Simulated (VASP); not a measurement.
Single-point calculation, with input and output: GaAs (part 1 of 2)

GaAs (F-43m, 16 atoms in the cell), computed with Kohn-Sham DFT of a periodic cell, LDA, VASP PAW LDA potentials, recommended, no spin polarisation (VASP 6.6.1).

The structure derives from an entry of the Crystallography Open Database. It belongs to a series of runs on one base structure; here: grid = ENCUT=650 dk=0.45 cell=2x2x2 ISMEAR=0 SIGMA=0.05 LREAL=Auto EDIFF=1e-06.

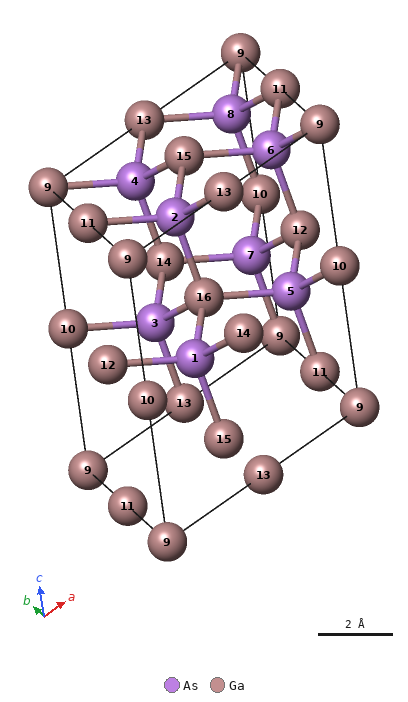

**Figure 1.** The structure (ball-and-stick view of the cell of the calculation, seen slightly off an axis; atoms are numbered from 1 in the order of the input). An atom can appear more than once, as a periodic image.

## INCAR
```
PREC = Accurate
ENCUT = 650
EDIFF = 1E-6
ISMEAR = 0
SIGMA = 0.05
LREAL = Auto
LASPH = T
NELM = 120
ALGO = Fast
ISIF = 2
LWAVE = F
LCHARG = F
NBANDS = 80
```

## KPOINTS
```
Automatic mesh
0
Gamma
  3 3 3
```

## POSCAR
```
GaAs
1.0
    0.0000000000      5.6537000000      5.6537000000
    5.6537000000      0.0000000000      5.6537000000
    5.6537000000      5.6537000000      0.0000000000
As Ga
8 8
Direct
    0.3750000000      0.3750000000      0.3750000000
    0.3750000000      0.3750000000      0.8750000000
    0.3750000000      0.8750000000      0.3750000000
    0.3750000000      0.8750000000      0.8750000000
    0.8750000000      0.3750000000      0.3750000000
    0.8750000000      0.3750000000      0.8750000000
    0.8750000000      0.8750000000      0.3750000000
    0.8750000000      0.8750000000      0.8750000000
    0.0000000000      0.0000000000      0.0000000000
    0.0000000000      0.0000000000      0.5000000000
    0.0000000000      0.5000000000      0.0000000000
    0.0000000000      0.5000000000      0.5000000000
    0.5000000000      0.0000000000      0.0000000000
    0.5000000000      0.0000000000      0.5000000000
    0.5000000000      0.5000000000      0.0000000000
    0.5000000000      0.5000000000      0.5000000000
```

Hardware: 1 thread of Intel Xeon (Granite Rapids), 96 GiB of memory available, shared host.

Command:
```bash
cat potpaw_LDA.64/As/POTCAR potpaw_LDA.64/Ga_d/POTCAR > POTCAR
mpirun -np 1 vasp_std > vasp.out
```

## OSZICAR
```
N       E                     dE             d eps       ncg     rms          rms(c)
DAV:   1     0.172806815047E+04    0.17281E+04   -0.70181E+04   712   0.292E+03
DAV:   2     0.331938257907E+03   -0.13961E+04   -0.13607E+04   640   0.834E+02
DAV:   3    -0.432330187925E+02   -0.37517E+03   -0.35976E+03   784   0.256E+02
DAV:   4    -0.765760838125E+02   -0.33343E+02   -0.32768E+02   736   0.711E+01
DAV:   5    -0.786811901400E+02   -0.21051E+01   -0.20886E+01   840   0.191E+01    0.856E+00
RMM:   6    -0.772028302897E+02    0.14784E+01   -0.28846E+00   837   0.723E+00    0.488E+00
RMM:   7    -0.769126719875E+02    0.29016E+00   -0.25550E+00   843   0.376E+00    0.130E+00
RMM:   8    -0.768799405059E+02    0.32731E-01   -0.24971E-01   828   0.251E+00    0.510E-01
RMM:   9    -0.768820940943E+02   -0.21536E-02   -0.83138E-02  1000   0.106E+00    0.214E-01
RMM:  10    -0.768833112370E+02   -0.12171E-02   -0.20357E-02   900   0.619E-01    0.121E-01
RMM:  11    -0.768839236546E+02   -0.61242E-03   -0.90637E-03   836   0.297E-01    0.116E-01
RMM:  12    -0.768837818611E+02    0.14179E-03   -0.29464E-03   969   0.137E-01    0.258E-02
RMM:  13    -0.768839286172E+02   -0.14676E-03   -0.15902E-03  1006   0.605E-02    0.220E-02
RMM:  14    -0.768839952965E+02   -0.66679E-04   -0.67225E-04   861   0.337E-02    0.121E-02
RMM:  15    -0.768840505934E+02   -0.55297E-04   -0.53382E-04   672   0.171E-02    0.905E-03
RMM:  16    -0.768840762257E+02   -0.25632E-04   -0.29093E-04   628   0.156E-02    0.520E-03
RMM:  17    -0.768841005525E+02   -0.24327E-04   -0.25069E-04   565   0.915E-03    0.435E-03
RMM:  18    -0.768841148241E+02   -0.14272E-04   -0.14625E-04   517   0.663E-03    0.302E-03
RMM:  19    -0.768841276246E+02   -0.12801E-04   -0.12938E-04   473   0.596E-03    0.167E-03
RMM:  20    -0.768841356120E+02   -0.79874E-05   -0.80464E-05   463   0.419E-03    0.470E-04
RMM:  21    -0.768841426507E+02   -0.70387E-05   -0.70845E-05   449   0.314E-03    0.396E-04
RMM:  22    -0.768841472556E+02   -0.46049E-05   -0.46336E-05   420   0.224E-03    0.108E-04
RMM:  23    -0.768841512687E+02   -0.40131E-05   -0.40343E-05   341   0.186E-03    0.517E-05
RMM:  24    -0.768841539808E+02   -0.27121E-05   -0.27270E-05   216   0.148E-03    0.483E-05
RMM:  25    -0.768841563410E+02   -0.23602E-05   -0.23708E-05   192   0.133E-03    0.372E-05
RMM:  26    -0.768841583480E+02   -0.20069E-05   -0.20159E-05   180   0.126E-03    0.308E-05
RMM:  27    -0.768841596075E+02   -0.12595E-05   -0.12699E-05   175   0.116E-03    0.224E-05
RMM:  28    -0.768841605722E+02   -0.96471E-06   -0.97043E-06   167   0.111E-03
   1 F= -.76884161E+02 E0= -.76884161E+02  d E =-.786368E-07
```

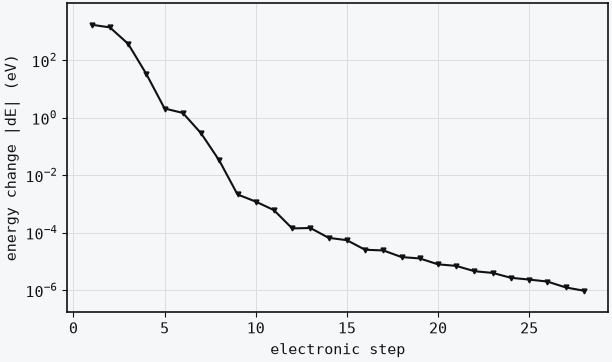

**Figure 2.** Convergence of the self-consistent field: energy change |dE| against the electronic step. It takes 28 electronic steps.

## Parts of OUTCAR
```
PREC = Accurate
   ENCUT = 650
   EDIFF = 1E-6
   ISMEAR = 0
   LREAL = Auto
   LASPH = T
   NELM = 120
   ISIF = 2

 Found      4 irreducible k-points:

 Following reciprocal coordinates:
            Coordinates               Weight
  0.000000  0.000000  0.000000      1.000000
  0.333333  0.000000  0.000000      8.000000
  0.333333  0.333333  0.000000      6.000000
 -0.333333  0.333333  0.000000     12.000000
   k-points           NKPTS =      4   k-points in BZ     NKDIM =      4   number of bands    NBANDS=     80
   number of dos      NEDOS =    301   number of ions     NIONS =     16
   total plane-waves  NPLWV = 343000
   dimension x,y,z NGX =    70 NGY =   70 NGZ =   70
   dimension x,y,z NGXF=   140 NGYF=  140 NGZF=  140
   ions per type =               8   8
   NGX,Y,Z   is equivalent  to a cutoff of  14.55, 14.55, 14.55 a.u.
   NGXF,Y,Z  is equivalent  to a cutoff of  29.11, 29.11, 29.11 a.u.
 SYSTEM =  unknown system
   PREC   = accura    normal or accurate (medium, high low for compatibility)
   ISTART =      0    job   : 0-new  1-cont  2-samecut
   ICHARG =      2    charge: 1-file 2-atom 10-const
   ISPIN  =      1    spin polarized calculation?
   LNONCOLLINEAR =      F non collinear calculations
   LSORBIT =      F    spin-orbit coupling
   LASPH  =      T    aspherical Exc in radial PAW
   ENCUT  =  650.0 eV  47.77 Ry    6.91 a.u.  16.62 16.62 16.62*2*pi/ulx,y,z
   NELM   =    120;   NELMIN=  2; NELMDL= -5     # of ELM steps
   EDIFF  = 0.1E-05   stopping-criterion for ELM
   LREAL  =      T    real-space projection
   EDIFFG = 0.1E-04   stopping-criterion for IOM
   NSW    =      0    number of steps for IOM
   IBRION =     -1    ionic relax: 0-MD 1-quasi-New 2-CG
   NFREE  =      0    steps in history (QN), initial steepest desc. (CG)
   ISIF   =      2    stress and relaxation
   ISYM   =      2    0-nonsym 1-usesym 2-fastsym
   POTIM  = 0.5000    time-step for ionic-motion
   TEBEG  =    0.0;   TEEND  =   0.0 temperature during run
   PSTRESS=    0.0 pullay stress
   NELECT =     144.0000    total number of electrons
   NUPDOWN=      -1.0000    fix difference up-down
   EMIN   =  10.00;   EMAX   =-10.00  energy-range for DOS
   EFERMI =   0.00;   METHOD = LEGACY
   ISMEAR =     0;   SIGMA  =   0.05  broadening in eV -4-tet -1-fermi 0-gaus
   EFERMI_NEDOS =   21; number of points for ismear=-14 and -15
   IALGO  =     68    algorithm
   IMIX   =      4    mixing-type and parameters
     AMIX     =   0.40;   BMIX     =  1.00
     AMIX_MAG =   1.60;   BMIX_MAG =  1.00
  volume/ion in A,a.u.               =      22.59       152.44
  Fermi-wavevector in a.u.,A,eV,Ry     =   1.204628  2.276417 19.743799  1.451128
  Thomas-Fermi vector in A             =   2.340347
   LORBIT       =      0    0 simple, 1 ext, 2 COOP (PROOUT), +10 PAW based schemes
   GGA     = CA    functional components
   LHFCALC =     F    Hartree Fock is set to
   AEXX    =    0.0000 exact exchange contribution
   IVDW    =     0    specifies the selected vdW correction
   LEPSILON=     F    determine dielectric tensor
   LRPA    =     F    only Hartree local field effects (RPA)
 non-spin polarized calculation
 RMM-DIIS sequential band-by-band and
 Gauss-broadening in eV      SIGMA  =   0.05
  energy-cutoff  :      650.00
  volume of cell :      361.43
 maximum number of plane-waves:     13635
 NGX is ok and might be reduce to    70
   NGX = 33   NGY = 33   NGZ = 33

 number of electron     144.0000030 magnetization

 Free energy of the ion-electron system (eV)
  ---------------------------------------------------
  ext. energy  EPLUGINS =         0.00000000
  ---------------------------------------------------
  free energy    TOTEN  =       -76.88416057 eV

  energy without entropy =      -76.88416049  energy(sigma->0) =      -76.88416053

 E-fermi :   3.9784     XC(G=0):  -9.9096     alpha+bet : -9.7709

 val. band max:        3.8106618767   @ k =   0.0000   0.0000   0.0000
 cond. band min:       4.1382153277   @ k =   0.0000   0.0000   0.0000
 fundamental gap:      0.3275534510
 Fermi energy:         3.9784471251

 k-point     1 :       0.0000    0.0000    0.0000
  band No.  band energies     occupation
      1     -11.2395      2.00000
      2     -11.2395      2.00000
      3     -11.2395      2.00000
      4     -11.2080      2.00000
      5     -11.2080      2.00000
      6     -11.2080      2.00000
      7     -11.2080      2.00000
      8     -11.1319      2.00000
      9     -11.1319      2.00000
     10     -11.1319      2.00000
     11     -11.1128      2.00000
     12     -11.1128      2.00000
     13     -11.1128      2.00000
     14     -11.1128      2.00000
     15     -11.1128      2.00000
     16     -11.1128      2.00000
     17     -11.1128      2.00000
     18     -11.1128      2.00000
     19     -11.0836      2.00000
     20     -11.0836      2.00000
     21     -11.0836      2.00000
     22     -11.0836      2.00000
     23     -11.0836      2.00000
     24     -11.0836      2.00000
     25     -11.0794      2.00000
     26     -11.0794      2.00000
     27     -11.0794      2.00000
     28     -11.0541      2.00000
     29     -11.0541      2.00000
     30     -11.0503      2.00000
     31     -11.0503      2.00000
     32     -11.0503      2.00000
     33     -11.0503      2.00000
     34     -11.0503      2.00000
     35     -11.0503      2.00000
     36     -11.0503      2.00000
     37     -11.0503      2.00000
     38     -11.0415      2.00000
     39     -11.0415      2.00000
     40     -11.0415      2.00000
     41      -8.9553      2.00000
     42      -7.1900      2.00000
     43      -7.1900      2.00000
     44      -7.1900      2.00000
     45      -7.1900      2.00000
     46      -6.4481      2.00000
     47      -6.4481      2.00000
     48      -6.4481      2.00000
     49      -3.0699      2.00000
     50      -3.0699      2.00000
     51      -3.0699      2.00000
     52      -2.8869      2.00000
     53      -2.8869      2.00000
     54      -2.8869      2.00000
     55      -2.8869      2.00000
     56       1.1177      2.00000
     57       1.1177      2.00000
     58       1.1177      2.00000
     59       1.1177      2.00000
     60       1.1177      2.00000
     61       1.1177      2.00000
     62       2.6625      2.00000
     63       2.6625      2.00000
     64       2.6625      2.00000
     65       2.6625      2.00000
     66       2.6625      2.00000
     67       2.6625      2.00000
     68       2.6625      2.00000
     69       2.6625      2.00000
     70       3.8106      2.00000
     71       3.8106      2.00000
     72       3.8107      2.00000
     73       4.1382      0.00001
     74       4.6677      0.00000
     75       4.6681      0.00000
     76       4.6689      0.00000
     77       4.6719      0.00000
     78       5.1455      0.00000
     79       5.1474      0.00000
     80       5.2880      0.00000

 k-point     2 :       0.3333    0.0000    0.0000
  band No.  band energies     occupation
      1     -11.2288      2.00000
      2     -11.2288      2.00000
      3     -11.2288      2.00000
      4     -11.2123      2.00000
      5     -11.2123      2.00000
      6     -11.2123      2.00000
      7     -11.1909      2.00000
      8     -11.1532      2.00000
      9     -11.1260      2.00000
     10     -11.1260      2.00000
     11     -11.1164      2.00000
     12     -11.1164      2.00000
     13     -11.1089      2.00000
     14     -11.1089      2.00000
     15     -11.1089      2.00000
     16     -11.1048      2.00000
     17     -11.1048      2.00000
     18     -11.1048      2.00000
     19     -11.0941      2.00000
     20     -11.0941      2.00000
     21     -11.0941      2.00000
     22     -11.0900      2.00000
     23     -11.0900      2.00000
     24     -11.0900      2.00000
     25     -11.0717      2.00000
     26     -11.0717      2.00000
     27     -11.0717      2.00000
     28     -11.0579      2.00000
     29     -11.0579      2.00000
     30     -11.0579      2.00000
     31     -11.0543      2.00000
     32     -11.0543      2.00000
     33     -11.0525      2.00000
     34     -11.0525      2.00000
     35     -11.0490      2.00000
     36     -11.0490      2.00000
     37     -11.0490      2.00000
     38     -11.0448      2.00000
     39     -11.0448      2.00000
     40     -11.0448      2.00000
     41      -8.6357      2.00000
     42      -7.8086      2.00000
     43      -7.0589      2.00000
     44      -7.0589      2.00000
     45      -7.0589      2.00000
     46      -6.7042      2.00000
     47      -6.7042      2.00000
     48      -6.7042      2.00000
     49      -2.6579      2.00000
     50      -2.6579      2.00000
     51      -2.6579      2.00000
     52      -2.6378      2.00000
     53      -2.6378      2.00000
     54      -2.6378      2.00000
     55      -1.6254      2.00000
     56       0.5070      2.00000
     57       0.5070      2.00000
     58       0.5070      2.00000
```
